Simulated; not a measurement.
# How the atoms of LaB₆ vibrate

LaB₆ in the cubic space group Pm3̄m, a = 4.153 Å. Drawn are three of the zone-centre modes. The arrows give direction and relative size of each atom's displacement. Modes computed with r²SCAN by linear response, at the computed lattice constants.

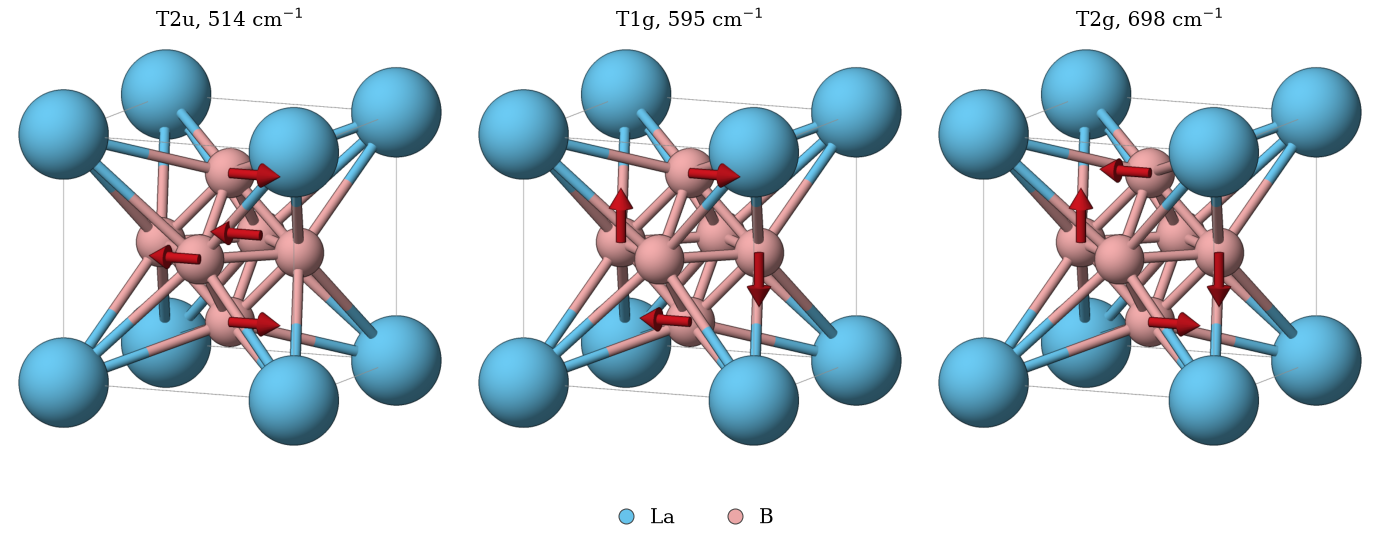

- The T2u mode at 514 cm⁻¹ is threefold, so the motion can also point elsewhere; in it the La atom stays at rest and the B atoms move.
- The T1g mode at 595 cm⁻¹ is threefold, so the motion can also point elsewhere; in it the La atom stays at rest and the B atoms move.
- The T2g mode at 698 cm⁻¹ is threefold, so the motion can also point elsewhere; in it only B atoms move.

The run (DFPT phonons, r2SCAN, LaB6, 7 atoms, k-mesh 10×10×10, cutoff 500 eV) took 2.8 min on 4 threads of Arm Neoverse V1, shared host.
